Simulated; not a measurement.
**AlH3 (R-3c): the host for defect calculations**

Aim: the runs on the perfect crystal AlH3 (R-3c) that a defect calculation needs first.

Calculated with an electronic-structure code; plane-wave PAW DFT, r2SCAN; relaxation of the defect-free supercell from random displacements, a test of the host's stability; PAW set soft_1.

## (1) Set-up

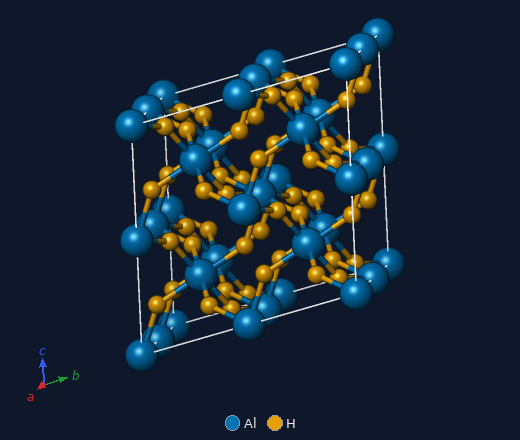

The starting structure, seen slightly off an axis (aluminium blue, hydrogen orange). Bonds to atoms that aren't drawn are left out. Some periodic images of atoms are drawn too.

The cell holds 64 atoms: 16 Al and 48 H. Cell: a = 9.361 Å, b = 9.361 Å, c = 9.361 Å, α = 56.5°, β = 56.5°, γ = 56.5°.

## (2) Defect free supercell relaxed from displaced atoms

The input displaces the atoms at random before the relaxation, so that it can leave a symmetric saddle if there is one.

The input, pristine.rattled/input.yaml:

```yaml
crystal:
  lattice:
    - [4.4307885166, 2.5581169762, 7.8393997663]
    - [-4.4307885166, 2.5581169762, 7.8393997663]
    - [0.0, -5.1162338521, 7.8393997991]
  atoms:
    - { symbol: Al, position: [0.25, 0.25, 0.25] }
    - { symbol: Al, position: [0.0, 0.0, 0.0] }
    - { symbol: H, position: [0.1887347494, 0.375, 0.0612652506] }
    - { symbol: H, position: [0.375, 0.0612652506, 0.1887347494] }
    - { symbol: H, position: [0.4387347494, 0.3112652506, 0.125] }
    - { symbol: H, position: [0.125, 0.4387347494, 0.3112652506] }
    - { symbol: H, position: [0.3112652506, 0.125, 0.4387347494] }
    - { symbol: H, position: [0.0612652506, 0.1887347494, 0.375] }
    - { symbol: Al, position: [0.25, 0.25, 0.75] }
    - { symbol: Al, position: [0.0, 0.0, 0.5] }
    - { symbol: H, position: [0.1887347494, 0.375, 0.5612652506] }
    - { symbol: H, position: [0.375, 0.0612652506, 0.6887347494] }
    - { symbol: H, position: [0.4387347494, 0.3112652506, 0.625] }
    - { symbol: H, position: [0.125, 0.4387347494, 0.8112652506] }
    - { symbol: H, position: [0.3112652506, 0.125, 0.9387347494] }
    - { symbol: H, position: [0.0612652506, 0.1887347494, 0.875] }
    - { symbol: Al, position: [0.25, 0.75, 0.25] }
    - { symbol: Al, position: [0.0, 0.5, 0.0] }
    - { symbol: H, position: [0.1887347494, 0.875, 0.0612652506] }
    - { symbol: H, position: [0.375, 0.5612652506, 0.1887347494] }
    - { symbol: H, position: [0.4387347494, 0.8112652506, 0.125] }
    - { symbol: H, position: [0.125, 0.9387347494, 0.3112652506] }
    - { symbol: H, position: [0.3112652506, 0.625, 0.4387347494] }
    - { symbol: H, position: [0.0612652506, 0.6887347494, 0.375] }
    - { symbol: Al, position: [0.25, 0.75, 0.75] }
    - { symbol: Al, position: [0.0, 0.5, 0.5] }
    - { symbol: H, position: [0.1887347494, 0.875, 0.5612652506] }
    - { symbol: H, position: [0.375, 0.5612652506, 0.6887347494] }
    - { symbol: H, position: [0.4387347494, 0.8112652506, 0.625] }
    - { symbol: H, position: [0.125, 0.9387347494, 0.8112652506] }
    - { symbol: H, position: [0.3112652506, 0.625, 0.9387347494] }
    - { symbol: H, position: [0.0612652506, 0.6887347494, 0.875] }
    - { symbol: Al, position: [0.75, 0.25, 0.25] }
    - { symbol: Al, position: [0.5, 0.0, 0.0] }
    - { symbol: H, position: [0.6887347494, 0.375, 0.0612652506] }
    - { symbol: H, position: [0.875, 0.0612652506, 0.1887347494] }
    - { symbol: H, position: [0.9387347494, 0.3112652506, 0.125] }
    - { symbol: H, position: [0.625, 0.4387347494, 0.3112652506] }
    - { symbol: H, position: [0.8112652506, 0.125, 0.4387347494] }
    - { symbol: H, position: [0.5612652506, 0.1887347494, 0.375] }
    - { symbol: Al, position: [0.75, 0.25, 0.75] }
    - { symbol: Al, position: [0.5, 0.0, 0.5] }
    - { symbol: H, position: [0.6887347494, 0.375, 0.5612652506] }
    - { symbol: H, position: [0.875, 0.0612652506, 0.6887347494] }
    - { symbol: H, position: [0.9387347494, 0.3112652506, 0.625] }
    - { symbol: H, position: [0.625, 0.4387347494, 0.8112652506] }
    - { symbol: H, position: [0.8112652506, 0.125, 0.9387347494] }
    - { symbol: H, position: [0.5612652506, 0.1887347494, 0.875] }
    - { symbol: Al, position: [0.75, 0.75, 0.25] }
    - { symbol: Al, position: [0.5, 0.5, 0.0] }
    - { symbol: H, position: [0.6887347494, 0.875, 0.0612652506] }
    - { symbol: H, position: [0.875, 0.5612652506, 0.1887347494] }
    - { symbol: H, position: [0.9387347494, 0.8112652506, 0.125] }
    - { symbol: H, position: [0.625, 0.9387347494, 0.3112652506] }
    - { symbol: H, position: [0.8112652506, 0.625, 0.4387347494] }
    - { symbol: H, position: [0.5612652506, 0.6887347494, 0.375] }
    - { symbol: Al, position: [0.75, 0.75, 0.75] }
    - { symbol: Al, position: [0.5, 0.5, 0.5] }
    - { symbol: H, position: [0.6887347494, 0.875, 0.5612652506] }
    - { symbol: H, position: [0.875, 0.5612652506, 0.6887347494] }
    - { symbol: H, position: [0.9387347494, 0.8112652506, 0.625] }
    - { symbol: H, position: [0.625, 0.9387347494, 0.8112652506] }
    - { symbol: H, position: [0.8112652506, 0.625, 0.9387347494] }
    - { symbol: H, position: [0.5612652506, 0.6887347494, 0.875] }
basis:
  ecutwfc: 500
  xc_grid: 2
hamiltonian:
  xc: r2scan
  pseudopotentials: { kind: paw, paw: { folder: soft_1 } }
kpoints:
  mp_grid: { grid: [1, 1, 1] }
scf:
  occupations: { method: fermi_dirac, width: 0.01 }
  max_iter: 80
output:
  forces: true
relax:
  f_tol: 0.01
  max_steps: 120
  random_displacement: { amplitude: 0.08, seed: 1386 }
checkpoint:
  write: "../pristine.rattled.run"
  compress: false
  write_wavefunctions: false
  write_every: 100000
```

Command:

```sh
dft run input.yaml --threads 4 --pin off --max-ram 7536MiB --backend cpu --events-out ev --progress --plain --runs-dir out
```

Numbers of over 12 decimals in the logs are rounded to 6 here.

Output:

```text
[... repeated set-up lines and file paths are left out, and long positions are rounded to six places ...]
Engine: dft, aarch64-unknown-linux-gnu
Pseudopotentials: kind: paw
Pseudopotential: Al, paw, valence charge 3, recommended cutoff 500 eV (meta_gga), soft_1/Al.paw
Pseudopotential: H, paw, valence charge 1, recommended cutoff 500 eV (meta_gga), soft_1/H.paw
Functional definition: r2SCAN
  parameter k0 = 0.174
  parameter k1 = 0.065
  parameter a1 = 4.9479
  exchange = r2scan_x(k0 = k0, k1 = k1, a1 = a1)
  correlation = r2scan_c
Crystal: 64 atoms, lattice volume = 533.133 Å³
Basis set: ecut = 500 eV, 13517 PW (Γ), exchange–correlation on 144×144×144 points (8 copies of the dense FFT grid, shifted against one another)
Bands: 112, of which v1, the nominal top of the filled ones, is band 48 counted from 1 (47 counted from 0)
Symmetry: 1 space group operations
k-points: 1
Non-local potential: Al, projectors of the file, l = 0: 2, l = 1: 2, l = 2: 1
Non-local potential: H, projectors of the file, l = 0: 2, l = 1: 1
PAW form: soft (Blöchl's): semilocal exchange-correlation on the pseudo side does not see the compensation charge
PAW frozen core: Al, regenerated for the run's functional (the file was generated under x = pbe(κ = 0.804, μ = 0.219515), c = pbe(β = 0.066725))
PAW one-centre angular grid: Al, 302 points (default); XC on 160 Gauss nodes
PAW one-centre angular grid: H, 302 points (default); XC on 160 Gauss nodes
Initial density: superposition of atomic densities (chi_scale 0.1, normalization cell, long waves kept (reshape's long-wave potential 0.02 eV rms))
Initial wavefunctions: pseudopotential atomic-orbital guess
Functional: x = r2scan, c = r2scan; τ floored in thin density (d = 2e-4 eV/Å³)
SCF iter   1: F=—  HF=-9417.794636 eV  |F-HF|=—  |Δ(HF+E_count)|=         —  Δρ=9.28e-2  dr2=3.43e1  dr2_τ=3.44e-1  ethr=3.10e-3  ⟨swp⟩=6.0  Hψ=560  notcnv=0  defer=34
preconditioner: auto → Resta (q_TF=auto, 2.050 Å⁻¹)  ε∞=2.6  [insulator: Δε(μ)=3.468 eV  Ē_g=12.585 eV  σ=0.010 eV  W_gap=1.00  n_scr=70 (ndim 8)  ℏωp=15.8 eV  f_vac=0.000  D(μ)=0.00/eV (n_scr^D=0)  ε∞_Penn≈2.6]
SCF iter   2: F=—  HF=-9414.453264 eV  |F-HF|=—  |Δ(HF+E_count)|=    3.34e0  Δρ=4.80e-2  dr2=9.67e0  dr2_τ=1.93e-1  ethr=3.10e-3  ⟨swp⟩=3.0  Hψ=184  notcnv=0  defer=57
SCF iter   3: F=—  HF=-9413.463916 eV  |F-HF|=—  |Δ(HF+E_count)|=   9.89e-1  Δρ=4.04e-3  dr2=3.32e-2  dr2_τ=4.51e-3  ethr=3.10e-3  ⟨swp⟩=2.0  Hψ=110  notcnv=0
automatic band count: iteration 3 solves 55 bands in place of 112: the levels show a gap, and the empty bands left out lie too high to hold charge; the band table lists the bands solved (type scf.n_extra_bands for more)
SCF iter   4: F=—  HF=-9413.503022 eV  |F-HF|=—  |Δ(HF+E_count)|=   3.91e-2  Δρ=5.27e-4  dr2=1.72e-3  dr2_τ=1.69e-5  ethr=3.46e-5  ⟨swp⟩=3.0  Hψ=113  notcnv=0
SCF iter   5: F=—  HF=-9413.503197 eV  |F-HF|=—  |Δ(HF+E_count)|=   1.75e-4  Δρ=8.28e-5  dr2=3.35e-5  dr2_τ=1.35e-6  ethr=1.79e-6  ⟨swp⟩=3.0  Hψ=108  notcnv=0
SCF iter   6: F=-9413.503217 eV  HF=-9413.503217 eV  |F-HF|=8.93e-8  |Δ(HF+E_count)|=   2.05e-5  Δρ=1.53e-5  dr2=1.57e-6  dr2_τ=3.10e-8  ethr=2.60e-9  ⟨swp⟩=5.0  Hψ=212  notcnv=0
SCF 1 converged in 6 iterations: F = -9413.503217 eV  dr2 = 1.57e-6
  greatest PAW one-centre occupation: 0.400 electrons in one spin orbital (limit 2), on the H atom at site 11 (counted from 0), in its partial waves of l = 0
relax step   1: F+E_penalty+E_count = -9413.50321747 eV  Δ(F+E_penalty+E_count) = +0.000e0 eV  max|allowed force component| = 1.646e0 eV/Å  Δτ_max = 0.0000 Å  (6 SCF iters, dr2 threshold 2.50e-6 eV, accepted)
[...]
relax step   2: F+E_penalty+E_count = -9414.73615844 eV  Δ(F+E_penalty+E_count) = -1.233e0 eV  max|allowed force component| = 5.576e-1 eV/Å  Δτ_max = 0.1617 Å  (5 SCF iters, dr2 threshold 1.00e-4 eV, accepted)
relax step   3: F+E_penalty+E_count = -9414.96280433 eV  Δ(F+E_penalty+E_count) = -2.266e-1 eV  max|allowed force component| = 1.514e-2 eV/Å  Δτ_max = 0.0816 Å  (5 SCF iters, dr2 threshold 1.94e-5 eV, accepted)
relax step   4: F+E_penalty+E_count = -9414.96280449 eV  Δ(F+E_penalty+E_count) = -1.647e-7 eV  max|allowed force component| = 1.514e-2 eV/Å  Δτ_max = 0.0000 Å  (3 SCF iters, accepted)
[...]
relax step   5: F+E_penalty+E_count = -9414.96354054 eV  Δ(F+E_penalty+E_count) = -7.361e-4 eV  max|allowed force component| = 7.643e-4 eV/Å  Δτ_max = 0.0076 Å  (5 SCF iters, accepted)
iter 1 solved again at ethr=9.90e-12 eV; its pass at ethr=3.10e-3 eV (dr2=9.50e-9 eV) is discarded
SCF iter   1: F=—  HF=-9414.963541 eV  |F-HF|=—  |Δ(HF+E_count)|=         —  Δρ=1.30e-6  dr2=9.49e-9  dr2_τ=3.52e-10  ethr=9.90e-12  ⟨swp⟩=2.0  Hψ=439  notcnv=0  defer=57
SCF iter   2: F=-9414.963541 eV  HF=-9414.963541 eV  |F-HF|=2.47e-10  |Δ(HF+E_count)|=   2.12e-9  Δρ=6.51e-7  dr2=2.03e-9  dr2_τ=3.83e-11  ethr=9.89e-12  ⟨swp⟩=2.0  Hψ=164  notcnv=0
SCF 6 converged in 2 iterations: F = -9414.963541 eV  dr2 = 2.03e-9
SCF converged after 2 iterations
Free energy (F): -9414.963541 eV
Harris-Foulkes:  -9414.963541 eV  (|F-HF|=2.47e-10)
Internal energy: -9414.963541 eV  (E = F + TS)
E sigma→0 (E₀):  -9414.963541 eV
Fermi energy:    2.335630 eV
--- Per-component energies (eV) ---
  E_band       = -223.022899
  E_kinetic    = 1068.807139
  E_local      = -674.754863  (includes V_loc(G=0)·N_el)
  E_nonlocal   = 164.044568
  E_hartree    = 194.467670
  E_xc         = -1010.384097
  E_vxc        = -1123.767190  (∫ρ·V_xc dr)
  E_paw        = -7627.216138  (= ΣΔE_a)
  E_vpaw       = -92.022377  (= ΣTr[D̂ρ^β])
  E_aug_tail   = -0.004262  (compensation charges beyond the density's cutoff)
  E_vtau       = 45.738665  (kinetic-family band-sum trace: ∫τ·v_τ [+ j·A + Jᵃ·Aᵃ] dr)
  E_ewald      = -1528.961828
  E_core_change = -0.961729  (= ΣΔE_core)
  E_smearing   = -0.000000  (= −TS)
  E_closure    = -0.000000  (closes the sum)
  Σ components = -9414.963541   (vs F -9414.963541, Δ=0.00e0)
--- Forces (eV/Å), atoms counted from 1 ---
  atom   1  Al     0.00029739    -0.00027789     0.00011768
  atom   2  Al    -0.00057564    -0.00014146     0.00034443
  atom   3  H     -0.00012278     0.00011217    -0.00003746
  atom   4  H      0.00014944    -0.00009175    -0.00004125
  atom   5  H      0.00004309    -0.00027457    -0.00021844
  atom   6  H      0.00036757     0.00023297     0.00011459
  atom   7  H      0.00004263     0.00011954     0.00004553
  atom   8  H      0.00040143     0.00029693    -0.00002220
  atom   9  Al     0.00044560    -0.00044848     0.00027861
  atom  10  Al     0.00028349     0.00008795     0.00049280
  atom  11  H      0.00047825    -0.00007122    -0.00076935
  atom  12  H      0.00031475    -0.00059161     0.00024645
  atom  13  H     -0.00028713     0.00000946    -0.00038072
  atom  14  H      0.00028851    -0.00028471    -0.00024190
  atom  15  H      0.00024052    -0.00029757     0.00037827
  atom  16  H     -0.00008969    -0.00055079    -0.00035453
  atom  17  Al    -0.00040324    -0.00037030     0.00047829
  atom  18  Al    -0.00040171    -0.00013115    -0.00032537
  atom  19  H      0.00012950    -0.00014073     0.00046913
  atom  20  H      0.00003606    -0.00045469     0.00000168
  atom  21  H     -0.00005129    -0.00026012    -0.00019405
  atom  22  H      0.00022770     0.00047376    -0.00072995
  atom  23  H     -0.00061248    -0.00050144    -0.00014652
  atom  24  H      0.00030979    -0.00002669    -0.00003108
[...]
atom  57  Al     0.00043162     0.00001441    -0.00000539
  atom  58  Al     0.00030420    -0.00029048     0.00038806
  atom  59  H     -0.00006370     0.00006715    -0.00033032
  atom  60  H      0.00013462     0.00031309    -0.00035533
  atom  61  H      0.00030964    -0.00019599     0.00037531
  atom  62  H     -0.00010627     0.00037250    -0.00020709
  atom  63  H      0.00036550     0.00036486     0.00051063
  atom  64  H      0.00017949    -0.00000525    -0.00028076
  max |Σ_I F_I| component: 2.52e-5 eV/Å
--- Relaxed structure (5 steps of the walk, 5 accepted, 0 SCFs on fresh bases) ---
  F+E_penalty+E_count = -9414.96354054 eV   max|allowed force component| = 7.643e-4 eV/Å
  atoms:
    - { symbol: Al, position: [0.249824, 0.250058, 0.250795] }
    - { symbol: Al, position: [-0.000118, 2.9492749679880804e-5, 0.000761] }
    - { symbol: H, position: [0.192137, 0.375026, 0.058504] }
    - { symbol: H, position: [0.374822, 0.057768, 0.193083] }
    - { symbol: H, position: [0.442120, 0.307772, 0.125789] }
    - { symbol: H, position: [0.124823, 0.442337, 0.308517] }
    - { symbol: H, position: [0.307548, 0.125044, 0.443072] }
    - { symbol: H, position: [0.057524, 0.192342, 0.375823] }
    - { symbol: Al, position: [0.249857, 0.250074, 0.750759] }
    - { symbol: Al, position: [-0.000182, 4.83631481532909e-5, 0.500797] }
    - { symbol: H, position: [0.192138, 0.375136, 0.558479] }
    - { symbol: H, position: [0.374836, 0.057818, 0.693007] }
    - { symbol: H, position: [0.442177, 0.307729, 0.625779] }
    - { symbol: H, position: [0.124866, 0.442360, 0.808475] }
    - { symbol: H, position: [0.307586, 0.125052, 0.943035] }
    - { symbol: H, position: [0.057602, 0.192327, 0.875744] }
    - { symbol: Al, position: [0.249864, 0.750051, 0.250757] }
    - { symbol: Al, position: [-0.000150, 0.500030, 0.000789] }
    - { symbol: H, position: [0.192170, 0.875030, 0.058460] }
    - { symbol: H, position: [0.374862, 0.557774, 0.193034] }
    - { symbol: H, position: [0.442146, 0.807765, 0.125774] }
    - { symbol: H, position: [0.124875, 0.942315, 0.308519] }
    - { symbol: H, position: [0.307637, 0.625018, 0.443005] }
    - { symbol: H, position: [0.057559, 0.692358, 0.375768] }
    - { symbol: Al, position: [0.249847, 0.750015, 0.750777] }
    - { symbol: Al, position: [-0.000154, 0.500063, 0.500797] }
    - { symbol: H, position: [0.192104, 0.875032, 0.558518] }
    - { symbol: H, position: [0.374846, 0.557749, 0.693035] }
    - { symbol: H, position: [0.442117, 0.807753, 0.625807] }
    - { symbol: H, position: [0.124832, 0.942303, 0.808503] }
    - { symbol: H, position: [0.307578, 0.625011, 0.943043] }
    - { symbol: H, position: [0.057543, 0.692320, 0.875806] }
    - { symbol: Al, position: [0.749872, 0.250018, 0.250751] }
    - { symbol: Al, position: [0.499848, 4.7770687733372785e-5, 0.000805] }
[...]
- { symbol: Al, position: [0.749864, 0.250028, 0.750802] }
    - { symbol: Al, position: [0.499841, 3.5710964209234586e-5, 0.500779] }
[...]
- { symbol: Al, position: [0.749875, 0.750008, 0.250795] }
    - { symbol: Al, position: [0.499850, 0.500047, 0.000770] }
[...]
- { symbol: H, position: [0.807568, 0.625026, 0.443091] }
    - { symbol: H, position: [0.557620, 0.692261, 0.375807] }
    - { symbol: Al, position: [0.749823, 0.750053, 0.750807] }
    - { symbol: Al, position: [0.499888, 0.500008, 0.500761] }
    - { symbol: H, position: [0.692107, 0.875060, 0.558526] }
    - { symbol: H, position: [0.874839, 0.557767, 0.693092] }
    - { symbol: H, position: [0.942105, 0.807769, 0.625772] }
    - { symbol: H, position: [0.624860, 0.942322, 0.808534] }
    - { symbol: H, position: [0.807536, 0.625024, 0.943103] }
    - { symbol: H, position: [0.557536, 0.692350, 0.875797] }
```

The job ended after 62 s (4 threads of Arm Neoverse N1, shared host; peak memory 0.75 GiB).

Relaxation path:

```
step  energy less that of the first step (eV)  largest force component (eV/Å)
   1                                   0.0000                          1.6459
   2                                  -1.2329                          0.5576
   3                                  -1.4596                          0.0151
   4                                  -1.4596                          0.0151
   5                                  -1.4603                          0.0008
```

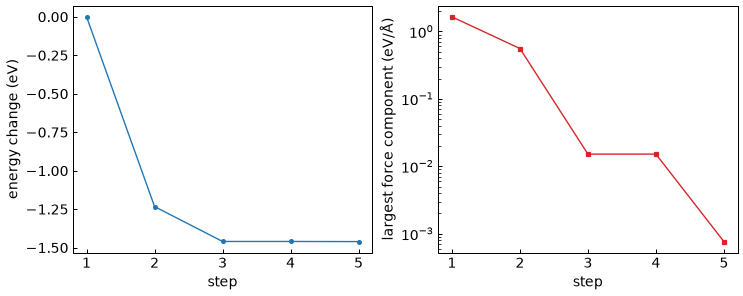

Energy and largest force along the relaxation.

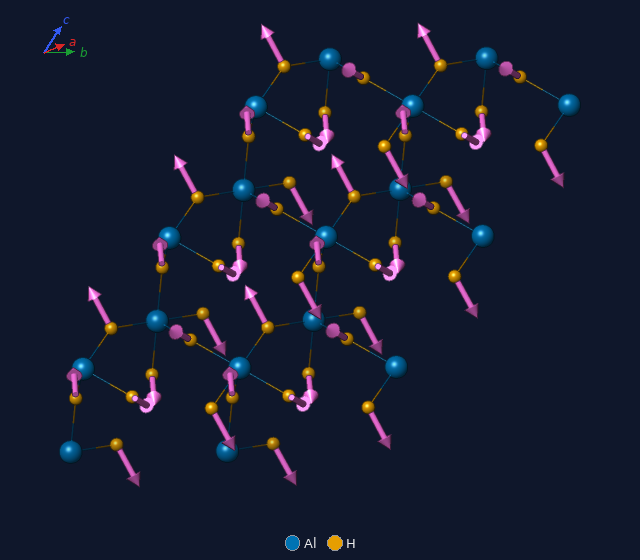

Displacements in the relaxation from the typed sites, exaggerated, the mean shift taken out; the longest in the cell stands for 0.03 Å. Drawn is a slice 4 Å thick, seen along the normal of the bc plane, with neighbouring cells across it.

The atoms that moved most (Å, from the sites as typed, ahead of the random displacement, the mean shift of all atoms taken out):

```
atom      dx      dy     dz  length
 H44   0.016  -0.028  0.000   0.032
 H19   0.016   0.027  0.000   0.032
 H63  -0.016  -0.028  0.000   0.032
  H8  -0.032   0.000  0.000   0.032
 H14  -0.016   0.027  0.000   0.032
 H64  -0.032   0.000  0.000   0.032
 H13   0.032   0.000  0.000   0.032
 H52   0.016  -0.027  0.000   0.032
```

The relaxation ends 23 meV an atom lower than the displaced start, with a largest force component of 7.6e-4 eV/Å.

## (3) Summary of results

| Quantity | Value |
| --- | --- |
| symmetric supercell less the displaced and relaxed one | 0.000 eV |

In words: The energy fell by 1.460 eV from the randomly displaced start; against the sites as typed, H44 ends farthest off, by 0.03 Å, once the mean shift is taken out. The displaced cell ends within 0.01 eV of the symmetric one, so no lower structure shows in this supercell. All at zero temperature.

[Logs are printed without paths, hosts, clocks, repeated set-up lines and the standing remarks that a program may print on its own settings, such as how far it seeks lower states.]

[Hosts, paths, dates, database ids (printed as entryN), source tags and the programs' standing remarks are cut or masked in the printed files.]

[Runs of the host that timed out are not shown.]

[For some hosts the program warned that the k-mesh of the response run may be too coarse for force constants and the static dielectric constant; such warnings are not always shown.]
